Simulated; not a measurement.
Molecular dynamics, with input and output: CH7FSi2 (part 1 of 2)

System: CH7FSi2.
Method: RKS PBE-d3bjatm/def2-SVP.

The geometry comes from this level: PBE0-D4/def2-TZVP.

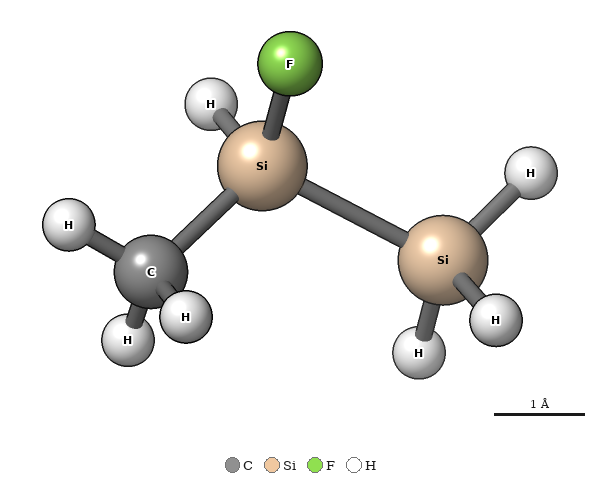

*The structure as given in the input (ball-and-stick view, seen at a tilt).*

Bond lengths as drawn: C–H 1.09 Å, C–Si 1.86 Å, F–Si 1.61 Å, H–Si 1.49 Å and Si–Si 2.35 Å.

Input file:
```yaml
crystal:
  periodic: [false, false, false]
  atoms:
    - {symbol: C, position_ang: [-0.832088, 1.448663, -0.434663]}
    - {symbol: Si, position_ang: [0.633698, 0.304544, -0.463141]}
    - {symbol: F, position_ang: [1.902417, 1.075643, 0.161306]}
    - {symbol: Si, position_ang: [0.268625, -1.650351, 0.781297]}
    - {symbol: H, position_ang: [-1.097925, 1.728651, 0.586994]}
    - {symbol: H, position_ang: [-1.697977, 0.959996, -0.890221]}
    - {symbol: H, position_ang: [-0.620321, 2.360299, -0.998720]}
    - {symbol: H, position_ang: [0.988229, -0.037897, -1.868436]}
    - {symbol: H, position_ang: [-0.062904, -1.319952, 2.194257]}
    - {symbol: H, position_ang: [1.464223, -2.534543, 0.761148]}
    - {symbol: H, position_ang: [-0.880577, -2.392054, 0.190779]}
basis:
  gaussian: {orbitals: def2-SVP}
hamiltonian: {xc: {name: PBE}, dispersion: d3bjatm}
md: {timestep: 0.5 fs, n_steps: 20, ensemble: nve, temperature: 700, initial_velocities: maxwell_boltzmann, seed: 220}
```

Launch command:
```bash
dft run in.yaml --threads 4 --pin off --events-out ev --progress --plain --max-ram 10444MiB
```

What the program printed:
```
Functional definition: PBE
  name "PBE"
  cite "Perdew, Burke & Ernzerhof, Phys. Rev. Lett. 77, 3865 (1996) doi:10.1103/PhysRevLett.77.3865"
  parent pbe
  parameter kappa = 0.804
  parameter beta = 0.06672455060314922
  exchange = pbe_x(kappa = kappa, mu = beta*pi^2/3)
  correlation = pbe_c(beta = beta)
1104 factors; their error is unknown
mean field evaluation 1: about -19596.5510 eV, gradient 5.8e1 eV
mean field evaluation 2: about -19586.0538 eV, gradient 8.6e1 eV
mean field evaluation 4: about -19604.1866 eV, gradient 6.7e0 eV
mean field evaluation 8: about -19604.2736 eV, gradient 4.1e-2 eV
mean field evaluation 16: about -19604.1910 eV, gradient 4.0e-5 eV
mean field -19604.19098753 eV, -720.4407305939 hartree, gradient 4.0e-5 eV, S^2 0.000000; 0 other end points of the search recorded, 0 dependent functions left out
the calculation of the forces begins
reference -19604.19102547 eV, -720.4407319883 hartree; 25, 25 occupied and 74, 74 virtual orbitals, 1104 factors
md step     0: t =     0.00 fs  T =   700.0 K  F+E_penalty+E_count = -19604.41106244 eV  E_kin = 0.814338 eV  conserved = -19603.59672445 eV  (25 SCF iters)
these checks for a lower state are left out or cut short: starts, cluster_reference, orbital_swaps, neighbouring_geometries, increment
1104 factors; their error is unknown
mean field -19604.18487994 eV, -720.4405061439 hartree, gradient 1.3e-5 eV, S^2 0.000000; 0 other end points of the search recorded, 0 dependent functions left out
[... from here on the field's lines of each further geometry are left out, up to the last ...]
md step     1: t =     0.50 fs  T =   694.9 K  F+E_penalty+E_count = -19604.40498557 eV  E_kin = 0.808395 eV  conserved = -19603.59659026 eV  (29 SCF iters)
md step     2: t =     1.00 fs  T =   672.0 K  F+E_penalty+E_count = -19604.37794563 eV  E_kin = 0.781746 eV  conserved = -19603.59619976 eV  (28 SCF iters)
md step     3: t =     1.50 fs  T =   636.2 K  F+E_penalty+E_count = -19604.33581303 eV  E_kin = 0.740136 eV  conserved = -19603.59567665 eV  (28 SCF iters)
md step     4: t =     2.00 fs  T =   594.4 K  F+E_penalty+E_count = -19604.28660733 eV  E_kin = 0.691446 eV  conserved = -19603.59516183 eV  (28 SCF iters)
md step     5: t =     2.50 fs  T =   553.2 K  F+E_penalty+E_count = -19604.23834076 eV  E_kin = 0.643576 eV  conserved = -19603.59476490 eV  (28 SCF iters)
md step     6: t =     3.00 fs  T =   518.1 K  F+E_penalty+E_count = -19604.19729680 eV  E_kin = 0.602758 eV  conserved = -19603.59453897 eV  (28 SCF iters)
md step     7: t =     3.50 fs  T =   492.3 K  F+E_penalty+E_count = -19604.16715365 eV  E_kin = 0.572672 eV  conserved = -19603.59448160 eV  (28 SCF iters)
md step     8: t =     4.00 fs  T =   476.6 K  F+E_penalty+E_count = -19604.14896756 eV  E_kin = 0.554416 eV  conserved = -19603.59455181 eV  (28 SCF iters)
md step     9: t =     4.50 fs  T =   470.3 K  F+E_penalty+E_count = -19604.14175790 eV  E_kin = 0.547064 eV  conserved = -19603.59469373 eV  (28 SCF iters)
md step    10: t =     5.00 fs  T =   471.5 K  F+E_penalty+E_count = -19604.14333974 eV  E_kin = 0.548482 eV  conserved = -19603.59485775 eV  (28 SCF iters)
md step    11: t =     5.50 fs  T =   478.0 K  F+E_penalty+E_count = -19604.15109475 eV  E_kin = 0.556085 eV  conserved = -19603.59500936 eV  (28 SCF iters)
md step    12: t =     6.00 fs  T =   487.7 K  F+E_penalty+E_count = -19604.16251559 eV  E_kin = 0.567382 eV  conserved = -19603.59513388 eV  (28 SCF iters)
md step    13: t =     6.50 fs  T =   498.8 K  F+E_penalty+E_count = -19604.17548034 eV  E_kin = 0.580251 eV  conserved = -19603.59522901 eV  (28 SCF iters)
md step    14: t =     7.00 fs  T =   509.8 K  F+E_penalty+E_count = -19604.18832408 eV  E_kin = 0.593024 eV  conserved = -19603.59530015 eV  (28 SCF iters)
md step    15: t =     7.50 fs  T =   519.5 K  F+E_penalty+E_count = -19604.19977075 eV  E_kin = 0.604410 eV  conserved = -19603.59536106 eV  (28 SCF iters)
md step    16: t =     8.00 fs  T =   527.2 K  F+E_penalty+E_count = -19604.20874571 eV  E_kin = 0.613314 eV  conserved = -19603.59543195 eV  (28 SCF iters)
md step    17: t =     8.50 fs  T =   531.7 K  F+E_penalty+E_count = -19604.21409824 eV  E_kin = 0.618567 eV  conserved = -19603.59553093 eV  (26 SCF iters)
md step    18: t =     9.00 fs  T =   531.8 K  F+E_penalty+E_count = -19604.21435674 eV  E_kin = 0.618698 eV  conserved = -19603.59565882 eV  (28 SCF iters)
md step    19: t =     9.50 fs  T =   526.1 K  F+E_penalty+E_count = -19604.20776577 eV  E_kin = 0.611990 eV  conserved = -19603.59577591 eV  (28 SCF iters)
the calculation of the forces begins
reference -19603.97315884 eV, -720.4327255369 hartree; 25, 25 occupied and 74, 74 virtual orbitals, 1104 factors
1104 factors; their error is unknown
mean field evaluation 192: about -19603.9731 eV, gradient 1.3e-4 eV
mean field -19603.97312154 eV, -720.4327241663 hartree, gradient 1.4e-5 eV, S^2 0.000000; 1 other end points of the search recorded, 0 dependent functions left out
the calculation of the forces begins
reference -19603.97315884 eV, -720.4327255369 hartree; 25, 25 occupied and 74, 74 virtual orbitals, 1104 factors
md step    20: t =    10.00 fs  T =   513.3 K  F+E_penalty+E_count = -19604.19289475 eV  E_kin = 0.597090 eV  conserved = -19603.59580440 eV  (26 SCF iters)
```

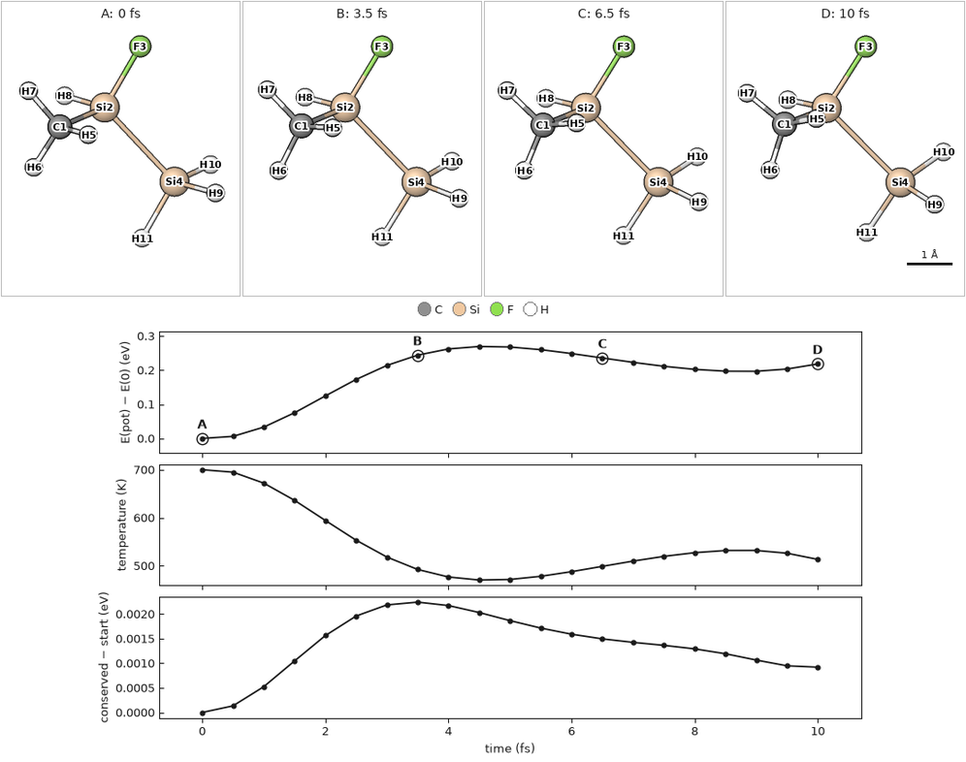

*Frames of the molecular dynamics (ball-and-stick, seen at a tilt) above the curves, on which the letters mark them.*

The trajectory kept here has 21 frames over 10 fs. The temperature starts at 700 K, ranges from 470 to 700 K and averages 509 K over the second half. The potential energy ends 0.218 eV above its first value. The conserved quantity stays within 0.0022 eV. After an unweighted best fit of the last frame on the first, the root-mean-square displacement is 0.24 Å, and H5 has moved furthest (0.38 Å).

```
Total energy: -19604.19293205 eV, -720.4408020535 hartree
Atom 0 at    -0.794511     1.505164    -0.424621 Å, force     0.509826    -0.104123     0.248733 eV/Å
Atom 1 at     0.595657     0.318298    -0.509176 Å, force     0.982685    -0.959802     0.808708 eV/Å
Atom 2 at     1.901113     1.073096     0.188933 Å, force    -0.017270    -0.110058    -0.315642 eV/Å
Atom 3 at     0.271391    -1.678494     0.807247 Å, force     1.467307    -0.400265    -1.284897 eV/Å
Atom 4 at    -0.775999     1.921208     0.596300 Å, force    -0.307106     0.189942     0.038382 eV/Å
Atom 5 at    -1.670212     0.897182    -0.613479 Å, force    -1.037232    -0.068512    -0.102904 eV/Å
Atom 6 at    -0.644919     2.265137    -1.189276 Å, force    -0.206630     0.598061    -0.312270 eV/Å
Atom 7 at     0.929526    -0.127335    -1.910799 Å, force     0.057689     0.125568     0.000511 eV/Å
Atom 8 at    -0.313025    -1.432019     2.134222 Å, force    -0.230126     0.021336     0.539057 eV/Å
Atom 9 at     1.722462    -2.375525     0.919814 Å, force    -1.307021     0.580224     0.031056 eV/Å
Atom 10 at    -0.595435    -2.608494    -0.041756 Å, force     0.087878     0.127629     0.349266 eV/Å
Dipole moment:    -0.371258     0.077970    -0.111739 e Å
```

Trajectory as extended XYZ (Å, eV, eV/Å), 21 frames, from step=0 to step=20:
```
11
Properties=species:S:1:pos:R:3:forces:R:3 step=0 time_fs=0.0 energy=-19604.41106 temperature=700.0
C    -0.8321    1.4487   -0.4347    0.1311  -0.1738   0.0048
Si    0.6337    0.3045   -0.4631   -0.7845  -0.6437  -0.3226
F     1.9024    1.0756    0.1613    1.0999   0.6459   0.5675
Si    0.2686   -1.6504    0.7813    0.0299   0.1971  -0.1273
H    -1.0979    1.7287    0.5870   -0.1338   0.1394   0.5128
H    -1.6980    0.9600   -0.8902   -0.4370  -0.2269  -0.2251
H    -0.6203    2.3603   -0.9987    0.1097   0.4561  -0.2839
H     0.9882   -0.0379   -1.8684    0.0477  -0.1021  -0.3113
H    -0.0629   -1.3200    2.1943   -0.0695   0.0685   0.3028
H     1.4642   -2.5345    0.7611    0.2551  -0.1916   0.0018
H    -0.8806   -2.3921    0.1908   -0.2486  -0.1690  -0.1195
11
Properties=species:S:1:pos:R:3:forces:R:3 step=1 time_fs=0.5 energy=-19604.40499 temperature=694.9
C    -0.8298    1.4518   -0.4330    0.0282  -0.3203  -0.4515
Si    0.6319    0.3060   -0.4652   -0.7197  -0.7073  -0.3247
F     1.9014    1.0750    0.1623    1.0901   0.6316   0.5424
Si    0.2697   -1.6525    0.7820   -0.3776   0.5113   0.2176
H    -1.0736    1.7362    0.5847   -0.2400   0.2213   0.7492
H    -1.7001    0.9450   -0.8828   -0.2182  -0.0386  -0.0682
H    -0.6162    2.3574   -1.0120    0.0490   0.3622  -0.2284
H     0.9858   -0.0439   -1.8731    0.0361  -0.0781  -0.2448
H    -0.0830   -1.3191    2.2168    0.0267  -0.0351  -0.1228
H     1.4588   -2.5134    0.7669    0.5456  -0.4009   0.0165
H    -0.8674   -2.4045    0.1747   -0.2201  -0.1460  -0.0853
11
Properties=species:S:1:pos:R:3:forces:R:3 step=2 time_fs=1.0 energy=-19604.37795 temperature=672.0
C    -0.8275    1.4548   -0.4314   -0.0953  -0.4269  -0.8574
Si    0.6301    0.3074   -0.4674   -0.6444  -0.7690  -0.3332
F     1.9004    1.0744    0.1634    1.0721   0.6123   0.5135
Si    0.2708   -1.6545    0.7828   -0.7902   0.7941   0.5024
H    -1.0498    1.7442    0.5841   -0.3212   0.2851   0.9127
H    -1.7027    0.9300   -0.8755    0.0034   0.1583   0.0854
H    -0.6119    2.3554   -1.0258   -0.0191   0.2385  -0.1469
H     0.9835   -0.0500   -1.8784    0.0223  -0.0514  -0.1695
H    -0.1030   -1.3183    2.2390    0.1192  -0.1263  -0.4977
H     1.4547   -2.4933    0.7728    0.8327  -0.6003   0.0337
H    -0.8547   -2.4172    0.1584   -0.1794  -0.1144  -0.0430
11
Properties=species:S:1:pos:R:3:forces:R:3 step=3 time_fs=1.5 energy=-19604.33581 temperature=636.2
C    -0.8252    1.4577   -0.4300   -0.2245  -0.4845  -1.1666
Si    0.6282    0.3088   -0.4695   -0.5600  -0.8281  -0.3445
F     1.8997    1.0739    0.1646    1.0459   0.5883   0.4809
Si    0.2718   -1.6565    0.7835   -1.1798   1.0308   0.7224
H    -1.0268    1.7529    0.5858   -0.3745   0.3217   0.9764
H    -1.7053    0.9153   -0.8680    0.2061   0.3495   0.2240
H    -0.6077    2.3539   -1.0400   -0.0905   0.0994  -0.0470
H     0.9812   -0.0563   -1.8842    0.0075  -0.0229  -0.0892
H    -0.1227   -1.3178    2.2600    0.2043  -0.2036  -0.8154
H     1.4526   -2.4746    0.7787    1.0947  -0.7744   0.0530
H    -0.8425   -2.4302    0.1420   -0.1293  -0.0761   0.0060
11
Properties=species:S:1:pos:R:3:forces:R:3 step=4 time_fs=2.0 energy=-19604.28661 temperature=594.4
C    -0.8230    1.4606   -0.4288   -0.3463  -0.4901  -1.3489
Si    0.6262    0.3100   -0.4717   -0.4676  -0.8835  -0.3549
F     1.8990    1.0735    0.1658    1.0121   0.5601   0.4450
Si    0.2727   -1.6584    0.7844   -1.5169   1.2079   0.8797
H    -1.0047    1.7624    0.5897   -0.4014   0.3250   0.9266
H    -1.7075    0.9015   -0.8600    0.3747   0.5231   0.3396
H    -0.6037    2.3527   -1.0543   -0.1610  -0.0409   0.0622
H     0.9790   -0.0626   -1.8901   -0.0077   0.0065  -0.0074
H    -0.1419   -1.3178    2.2791    0.2801  -0.2670  -1.0754
H     1.4531   -2.4577    0.7847    1.3071  -0.9080   0.0737
H    -0.8306   -2.4434    0.1256   -0.0730  -0.0331   0.0598
11
Properties=species:S:1:pos:R:3:forces:R:3 step=5 time_fs=2.5 energy=-19604.23834 temperature=553.2
C    -0.8208    1.4633   -0.4279   -0.4491  -0.4471  -1.3953
Si    0.6242    0.3112   -0.4740   -0.3686  -0.9344  -0.3610
F     1.8985    1.0732    0.1670    0.9710   0.5279   0.4060
Si    0.2735   -1.6602    0.7853   -1.7748   1.3154   0.9808
H    -0.9835    1.7727    0.5959   -0.4078   0.2943   0.7678
H    -1.7087    0.8889   -0.8512    0.4999   0.6707   0.4277
H    -0.6001    2.3513   -1.0685   -0.2272  -0.1701   0.1716
H     0.9767   -0.0690   -1.8960   -0.0222   0.0359   0.0722
H    -0.1604   -1.3184    2.2956    0.3457  -0.3174  -1.2809
H     1.4567   -2.4431    0.7910    1.4470  -0.9879   0.0945
H    -0.8188   -2.4567    0.1094   -0.0139   0.0126   0.1165
```

The run behind this (11 atoms in its input) took 18 s of wall time on 4 threads of Intel Xeon Platinum 8488C. The host was shared with other jobs. The program was a development build.
